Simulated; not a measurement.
Rb2V4O9: field-gradient calculation (part 1 of 3)

System: Rb2V4O9 (30 atoms in the cell).
Method: DFT, r2SCAN, plane-wave PAW, default files, scalar-relativistic, spin-polarised.

The structure derives from a Materials Project entry. It belongs to a series of runs on one base structure; here: functional r2SCAN. Figures and captions count atoms from 1; the log counts them from 0 in places.

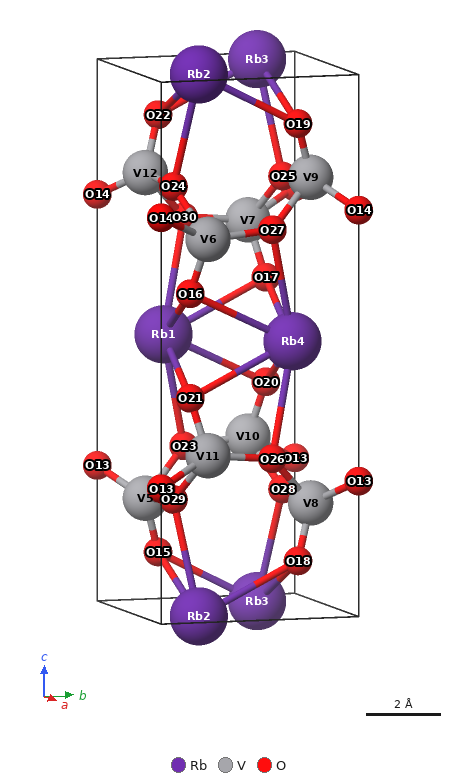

**Figure 1.** The input geometry (ball-and-stick view of the cell of the calculation, seen slightly off an axis; atoms are numbered from 1 in the order of the input).

The input
```yaml
crystal:
  lattice:
    - [5.65315101, 0.0, 0.0]
    - [0.0, 5.65315101, 0.0]
    - [0.0, 0.0, 14.86385126]
  atoms:
    - { symbol: Rb, position: [0.27074653, 0.24754616, 0.5] }
    - { symbol: Rb, position: [0.75245384, 0.27074653, 0.0] }
    - { symbol: Rb, position: [0.24754616, 0.72925347, 0.0] }
    - { symbol: Rb, position: [0.72925347, 0.75245384, 0.5] }
    - { symbol: V, position: [0.28588807, 0.15071736, 0.19961003], spin: 1.0 }
    - { symbol: V, position: [0.84928264, 0.28588807, 0.69961003], spin: 1.0 }
    - { symbol: V, position: [0.15071736, 0.71411193, 0.69961003], spin: 1.0 }
    - { symbol: V, position: [0.71411193, 0.84928264, 0.19961003], spin: 1.0 }
    - { symbol: V, position: [0.71411193, 0.84928264, 0.80038997], spin: 1.0 }
    - { symbol: V, position: [0.15071736, 0.71411193, 0.30038997], spin: 1.0 }
    - { symbol: V, position: [0.84928264, 0.28588807, 0.30038997], spin: 1.0 }
    - { symbol: V, position: [0.28588807, 0.15071736, 0.80038997], spin: 1.0 }
    - { symbol: O, position: [0.0, 0.0, 0.25] }
    - { symbol: O, position: [0.0, 0.0, 0.75] }
    - { symbol: O, position: [0.22323168, 0.23521078, 0.09651036] }
    - { symbol: O, position: [0.76478922, 0.22323168, 0.59651036] }
    - { symbol: O, position: [0.23521078, 0.77676832, 0.59651036] }
    - { symbol: O, position: [0.77676832, 0.76478922, 0.09651036] }
    - { symbol: O, position: [0.77676832, 0.76478922, 0.90348964] }
    - { symbol: O, position: [0.23521078, 0.77676832, 0.40348964] }
    - { symbol: O, position: [0.76478922, 0.22323168, 0.40348964] }
    - { symbol: O, position: [0.22323168, 0.23521078, 0.90348964] }
    - { symbol: O, position: [0.18408715, 0.37768222, 0.2887612] }
    - { symbol: O, position: [0.62231778, 0.18408715, 0.7887612] }
    - { symbol: O, position: [0.37768222, 0.81591285, 0.7887612] }
    - { symbol: O, position: [0.81591285, 0.62231778, 0.2887612] }
    - { symbol: O, position: [0.81591285, 0.62231778, 0.7112388] }
    - { symbol: O, position: [0.37768222, 0.81591285, 0.2112388] }
    - { symbol: O, position: [0.62231778, 0.18408715, 0.2112388] }
    - { symbol: O, position: [0.18408715, 0.37768222, 0.7112388] }
magnetization:
  spin_polarized: true
kpoints:
  mp_grid: { grid: [4, 4, 2] }
scf:
  occupations: { method: fermi_dirac, width: 0.02 }
hamiltonian:
  xc: r2scan
  pseudopotentials: { kind: paw }
output:
  forces: true
  stress: true
  populations: true
  efg:
    quadrupole_moments_barn: { Rb: 0.1335, V: -0.052, O: -0.02558 }
    contact_densities: true
  write_density: true
  write_potential: true
  elf: true
  volumetric_format: npy
```

Machine: 4 threads of an x86-64 CPU, shared host.

Launched with:
```bash
dft run input.yaml --threads 4 --pin off --max-ram 8192MiB --backend cpu --events-out ev --progress --plain --runs-dir out
```

Output
```
Rb: output.efg is read without spin–orbit coupling, which moves field gradients at and beside such atoms by some per cent and up to a factor of two; PAW files take it under magnetization.noncollinear and magnetization.spin_orbit
Engine: dft, x86_64-unknown-linux-gnu
Pseudopotentials: kind: paw
Pseudopotential: Rb, paw, valence charge 9, recommended cutoff 500 eV (meta_gga), Rb.paw
Pseudopotential: V, paw, valence charge 13, recommended cutoff 500 eV (meta_gga), V.paw
Pseudopotential: O, paw, valence charge 6, recommended cutoff 500 eV (meta_gga), O.paw
Functional definition: r2SCAN
  parameter k0 = 0.174
  parameter k1 = 0.065
  parameter a1 = 4.9479
  exchange = r2scan_x(k0 = k0, k1 = k1, a1 = a1)
  correlation = r2scan_c
Crystal: 30 atoms, lattice volume = 475.021 Å³
Basis set: ecut = 500 eV, 12059 PW (Γ), exchange–correlation on 180×180×480 points (64 copies of the dense FFT grid, shifted against one another)
Bands: 158, of which v1, the nominal top of the filled ones, is band 124 counted from 1 (123 counted from 0)
Symmetry: 8 space group operations
Space group: P42/m (ITA 84), of the structure as read, at distance tolerance 7.8e-5 Å
Magnetic group: BNS 84.51 (UNI 711), of the structure as read, at distance tolerance 7.8e-5 Å
k-points: 12 of 32
Non-local potential: Rb, projectors of the file, l = 0: 3, l = 1: 2, l = 2: 2
Non-local potential: V, projectors of the file, l = 0: 3, l = 1: 2, l = 2: 3, l = 3: 1
Non-local potential: O, projectors of the file, l = 0: 2, l = 1: 2, l = 2: 1
PAW form: soft (Blöchl's): semilocal exchange-correlation on the pseudo side does not see the compensation charge
PAW frozen core: Rb, regenerated for the run's functional (the file was generated under x = pbe(κ = 0.804, μ = 0.2195149727645171), c = pbe(β = 0.06672455060314922))
PAW frozen core: V, regenerated for the run's functional (the file was generated under x = pbe(κ = 0.804, μ = 0.2195149727645171), c = pbe(β = 0.06672455060314922))
PAW frozen core: O, regenerated for the run's functional (the file was generated under x = pbe(κ = 0.804, μ = 0.2195149727645171), c = pbe(β = 0.06672455060314922))
PAW one-centre angular grid: Rb, 302 points (default); XC on 160 Gauss nodes
PAW one-centre angular grid: V, 590 points (default); XC on 160 Gauss nodes
PAW one-centre angular grid: O, 302 points (default); XC on 160 Gauss nodes
Initial density: superposition of atomic densities (chi_scale 0.1, normalization cell, long waves kept (reshape's long-wave potential 0.24 eV rms))
Starting moments: Σ|m| = 8 μB on 8 of 30 sites
Initial wavefunctions: pseudopotential atomic-orbital guess
Functional: x = r2scan, c = r2scan; τ floored in thin density (d = 2e-4 eV/Å³)
SCF iter   1: F=—  HF=-46713.593613 eV  |F-HF|=—  |Δ(HF+E_count)|=         —  Δρ=3.65e-2 (↑3.65e-2 ↓2.84e-2)  dr2=1.59e1  dr2_τ=6.41e-1  dr2_m=1.47e0  M=8.000 μB ∫|m|=8.868 μB  β_m=1.00  ethr=3.10e-3  ⟨swp⟩=6.0  Hψ=13530  notcnv=0
Mixer restart at iter 1: flushing history
preconditioner: auto → Resta (q_TF=auto, 2.448 Å⁻¹)  ε∞=4.6  [insulator: Δε(μ)=0.335 eV  Ē_g=11.754 eV  σ=0.020 eV  W_gap=1.00  n_scr=110 (ndim 8)  ℏωp=22.4 eV  f_vac=0.013  D(μ)=0.00/eV (n_scr^D=0)  ε∞_Penn≈4.6]
spin=Collinear: Resta preconditioning applied to the charge; magnetization (m = ρ↑ − ρ↓) channel mixes plain (no charge-response kernel on spin).
SCF iter   2: F=—  HF=-46711.307332 eV  |F-HF|=—  |Δ(HF+E_count)|=    2.29e0  Δρ=2.20e-2 (↑2.20e-2 ↓1.86e-2)  dr2=7.07e0  dr2_τ=1.05e-1  dr2_m=6.22e-2  M=8.000 μB ∫|m|=9.013 μB  β_m=1.00  ethr=3.10e-3  ⟨swp⟩=2.2  Hψ=7143  notcnv=0  defer=557  κ⁻¹=1.0e0(r=1)
SCF iter   3: F=—  HF=-46711.965102 eV  |F-HF|=—  |Δ(HF+E_count)|=   6.58e-1  Δρ=1.42e-2 (↑1.39e-2 ↓1.42e-2)  dr2=3.68e0  dr2_τ=4.34e-2  dr2_m=3.22e-3  M=8.000 μB ∫|m|=9.159 μB  β_m=1.00  ethr=2.85e-3  ⟨swp⟩=1.8  Hψ=4215  notcnv=0  defer=622  κ⁻¹=7.5e-2(r=2)
SCF iter   4: F=—  HF=-46713.697341 eV  |F-HF|=—  |Δ(HF+E_count)|=    1.73e0  Δρ=4.79e-3 (↑4.79e-3 ↓4.50e-3)  dr2=6.18e-1  dr2_τ=4.84e-3  dr2_m=1.41e-3  M=8.000 μB ∫|m|=9.494 μB  β_m=1.00  ethr=1.48e-3  ⟨swp⟩=2.4  Hψ=6223  notcnv=0  defer=639  κ⁻¹=2.1e-2(r=3)
SCF iter   5: F=—  HF=-46713.709482 eV  |F-HF|=—  |Δ(HF+E_count)|=   1.21e-2  Δρ=3.33e-3 (↑3.26e-3 ↓3.33e-3)  dr2=1.61e-1  dr2_τ=2.97e-3  dr2_m=9.82e-5  M=8.000 μB ∫|m|=9.673 μB  β_m=1.00  ethr=2.49e-4  ⟨swp⟩=2.7  Hψ=6297  notcnv=0  defer=636  κ⁻¹=4.6e-3(r=4)
SCF iter   6: F=—  HF=-46713.725406 eV  |F-HF|=—  |Δ(HF+E_count)|=         —  Δρ=1.76e-3 (↑1.68e-3 ↓1.76e-3)  dr2=5.19e-2  dr2_τ=9.94e-4  dr2_m=1.13e-4  M=8.000 μB ∫|m|=9.730 μB  β_m=1.00  ethr=6.49e-5  ⟨swp⟩=2.5  Hψ=4598  notcnv=0  defer=636  κ⁻¹=4.6e-3(r=4)
SCF iter   7: F=—  HF=-46713.742706 eV  |F-HF|=—  |Δ(HF+E_count)|=   1.73e-2  Δρ=1.02e-3 (↑1.02e-3 ↓9.71e-4)  dr2=1.95e-2  dr2_τ=2.74e-4  dr2_m=1.00e-4  M=8.000 μB ∫|m|=9.736 μB  β_m=1.00  ethr=2.09e-5  ⟨swp⟩=2.0  Hψ=4072  notcnv=0  defer=636  κ⁻¹=7.2e-4(r=5)
SCF iter   8: F=—  HF=-46713.762862 eV  |F-HF|=—  |Δ(HF+E_count)|=   2.02e-2  Δρ=4.63e-4 (↑4.45e-4 ↓4.63e-4)  dr2=3.40e-3  dr2_τ=6.47e-5  dr2_m=1.72e-5  M=8.000 μB ∫|m|=9.740 μB  β_m=1.00  ethr=7.84e-6  ⟨swp⟩=2.4  Hψ=5724  notcnv=0  defer=636  κ⁻¹=5.6e-5(r=6)
SCF iter   9: F=—  HF=-46713.764965 eV  |F-HF|=—  |Δ(HF+E_count)|=   2.10e-3  Δρ=2.05e-4 (↑1.90e-4 ↓2.05e-4)  dr2=5.53e-4  dr2_τ=1.43e-5  dr2_m=3.99e-6  M=8.000 μB ∫|m|=9.738 μB  β_m=1.00  ethr=1.37e-6  ⟨swp⟩=2.0  Hψ=5778  notcnv=0  defer=636  κ⁻¹=2.1e-5(r=7)
SCF iter  10: F=—  HF=-46713.765119 eV  |F-HF|=—  |Δ(HF+E_count)|=   1.54e-4  Δρ=1.47e-4 (↑1.39e-4 ↓1.47e-4)  dr2=2.42e-4  dr2_τ=5.46e-6  dr2_m=8.25e-7  M=8.000 μB ∫|m|=9.739 μB  β_m=1.00  ethr=2.23e-7  ⟨swp⟩=1.0  Hψ=3792  notcnv=0  defer=636  κ⁻¹=6.0e-6(r=8)
SCF iter  11: F=—  HF=-46713.765451 eV  |F-HF|=—  |Δ(HF+E_count)|=   3.32e-4  Δρ=4.25e-5 (↑4.25e-5 ↓3.80e-5)  dr2=2.46e-5  dr2_τ=5.30e-7  dr2_m=3.18e-7  M=8.000 μB ∫|m|=9.742 μB  β_m=1.00  ethr=9.78e-8  ⟨swp⟩=2.0  Hψ=5568  notcnv=0  defer=636  κ⁻¹=1.8e-6(r=8)
SCF iter  12: F=—  HF=-46713.765480 eV  |F-HF|=—  |Δ(HF+E_count)|=   2.81e-5  Δρ=2.79e-5 (↑2.72e-5 ↓2.79e-5)  dr2=1.06e-5  dr2_τ=2.33e-7  dr2_m=3.70e-8  M=8.000 μB ∫|m|=9.743 μB  β_m=1.00  ethr=9.91e-9  ⟨swp⟩=2.2  Hψ=5557  notcnv=0  defer=636  κ⁻¹=6.8e-7(r=8)
SCF iter  13: F=—  HF=-46713.765483 eV  |F-HF|=—  |Δ(HF+E_count)|=   3.89e-6  Δρ=8.59e-6 (↑8.59e-6 ↓8.24e-6)  dr2=1.03e-6  dr2_τ=1.83e-8  dr2_m=4.90e-8  M=8.000 μB ∫|m|=9.742 μB  β_m=1.00  ethr=4.27e-9  ⟨swp⟩=2.0  Hψ=5513  notcnv=0  defer=636  κ⁻¹=1.2e-6(r=8)
SCF iter  14: F=—  HF=-46713.765484 eV  |F-HF|=—  |Δ(HF+E_count)|=   7.04e-7  Δρ=5.82e-6 (↑5.82e-6 ↓5.26e-6)  dr2=4.10e-7  dr2_τ=7.55e-9  dr2_m=2.72e-9  M=8.000 μB ∫|m|=9.742 μB  β_m=1.00  ethr=4.17e-10  ⟨swp⟩=2.0  Hψ=5456  notcnv=0  defer=636  κ⁻¹=5.0e-6(r=8)
SCF iter  15: F=—  HF=-46713.765485 eV  |F-HF|=—  |Δ(HF+E_count)|=   6.76e-7  Δρ=3.72e-6 (↑3.72e-6 ↓3.71e-6)  dr2=2.47e-7  dr2_τ=3.11e-9  dr2_m=2.14e-10  M=8.000 μB ∫|m|=9.742 μB  β_m=1.00  ethr=1.65e-10  ⟨swp⟩=2.5  Hψ=5453  notcnv=0  defer=636  κ⁻¹=1.2e-6(r=8)
SCF iter  16: F=—  HF=-46713.765485 eV  |F-HF|=—  |Δ(HF+E_count)|=   1.94e-7  Δρ=2.30e-6 (↑2.30e-6 ↓2.09e-6)  dr2=1.00e-7  dr2_τ=1.14e-9  dr2_m=2.26e-10  M=8.000 μB ∫|m|=9.742 μB  β_m=1.00  ethr=9.97e-11  ⟨swp⟩=2.0  Hψ=4995  notcnv=0  defer=636  κ⁻¹=2.5e-6(r=8)
SCF iter  17: F=-46713.765485 eV  HF=-46713.765485 eV  |F-HF|=3.34e-8  |Δ(HF+E_count)|=   4.96e-8  Δρ=1.73e-6 (↑1.73e-6 ↓1.31e-6)  dr2=4.75e-8  dr2_τ=6.35e-10  dr2_m=4.04e-10  M=8.000 μB ∫|m|=9.742 μB  ethr=4.03e-11  ⟨swp⟩=13.2  Hψ=27300  notcnv=0
SCF 1 converged in 17 iterations: F = -46713.765485 eV  dr2 = 4.75e-8
  greatest PAW one-centre occupation: 1.001 electrons in one spin orbital (limit 2), on the V atom at site 10 (counted from 0), in its partial waves of l = 1
```

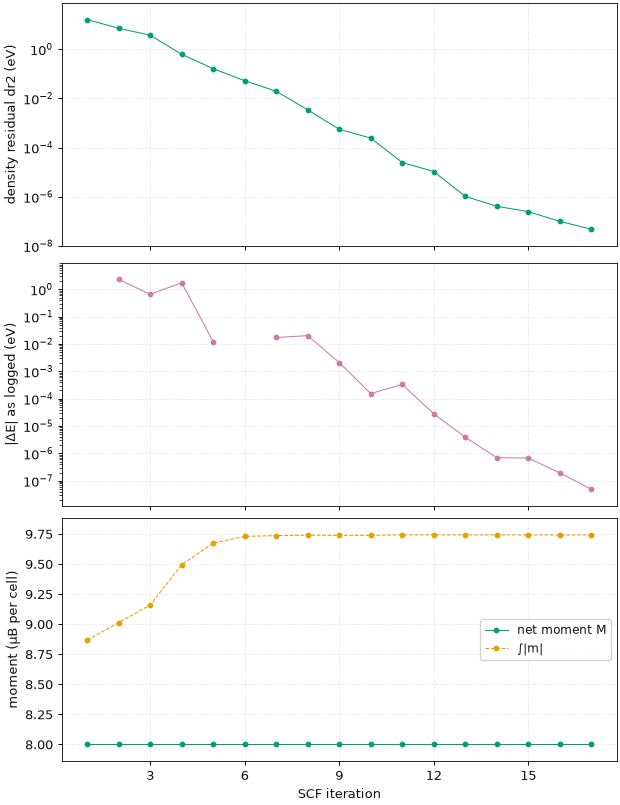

**Figure 2.** Convergence of the self-consistent field: density residual dr2, size of the energy change and magnetic moment against the SCF iteration. The residual falls at every step. The net moment stays at 8.0 μB per cell.

```
this state was not tested for a lower state beside it, because the mixer in use, unlike msr1, does not test its closes by its own steps (another_mixer; see scf.mixing.algorithm and scf.lower_state_search)
SCF converged after 17 iterations
Magnetization: 8.0000 μB (128.0000 up, 120.0000 down)
Absolute magnetization: 9.7457 μB (∫|ρ↑−ρ↓|, with the PAW one-centre terms)
Spin contamination: 0.0954 ħ² per cell (⟨S²⟩ above its minimum at these occupations)
Per-site moments (μB) at R_I (Å): [(-0.0005948238300364316, 1.2498903511462065), (-0.0005948238300365094, 1.249890351146206), (-0.000594823830036406, 1.2498903511462065), (-0.0005948238300367108, 1.249890351146206), (0.7161302529735685, 0.6780630946808921), (0.7161302529735677, 0.6780630946808919), (0.716130252973568, 0.678063094680892), (0.7161302529735677, 0.6780630946808921), (0.7161302529735678, 0.6780630946808919), (0.7161302529735681, 0.678063094680892), (0.7161302529735674, 0.6780630946808919), (0.7161302529735672, 0.678063094680892), (0.0033700882852817815, 0.8145111665146277), (0.0033700882852818292, 0.8145111665146275), (-0.0783541891066199, 0.6780630946808921), (-0.07835418910662, 0.6780630946808919), (-0.07835418910661976, 0.678063094680892), (-0.07835418910661988, 0.6780630946808921), (-0.07835418910662, 0.6780630946808919), (-0.07835418910661986, 0.678063094680892), (-0.0783541891066198, 0.6780630946808919), (-0.0783541891066198, 0.678063094680892), (0.006022999048180259, 0.7915961049982178), (0.006022999048180755, 0.791596104998218), (0.0060229990481806585, 0.7915961049982176), (0.00602299904818074, 0.7915961049982181), (0.006022999048180614, 0.791596104998218), (0.0060229990481805796, 0.7915961049982176), (0.006022999048180641, 0.791596104998218), (0.00602299904818044, 0.7915961049982176)]
Free energy (F): -46713.765485 eV
Harris-Foulkes:  -46713.765485 eV  (|F-HF|=3.34e-8)
Internal energy: -46713.765485 eV  (E = F + TS)
E sigma→0 (E₀):  -46713.765485 eV
Fermi energy:    7.409377 eV
--- Per-component energies (eV) ---
  E_band       = -3063.746347
  E_kinetic    = 6624.246346
  E_local      = -28145.763556  (includes V_loc(G=0)·N_el)
  E_nonlocal   = 1161.768180
  E_hartree    = 11725.690582
  E_xc         = -2830.943346
  E_vxc        = -3982.091390  (∫ρ·V_xc dr)
  E_paw        = -22379.452250  (= ΣΔE_a)
  E_vpaw       = -2431.692921  (= ΣTr[D̂ρ^β])
  E_aug_tail   = 0.019935  (compensation charges beyond the density's cutoff)
  E_vtau       = 258.409638  (kinetic-family band-sum trace: ∫τ·v_τ [+ j·A + Jᵃ·Aᵃ] dr)
  E_ewald      = -12866.042481
  E_core_change = -3.288893  (= ΣΔE_core)
  E_smearing   = -0.000000  (= −TS)
  E_closure    = -0.000000  (closes the sum)
  Σ components = -46713.765485   (vs F -46713.765485, Δ=0.00e0)
```

The run behind this (30 atoms in its input) took 2.7 min (wall time) on 4 threads (processor not recorded). The program was a development build.
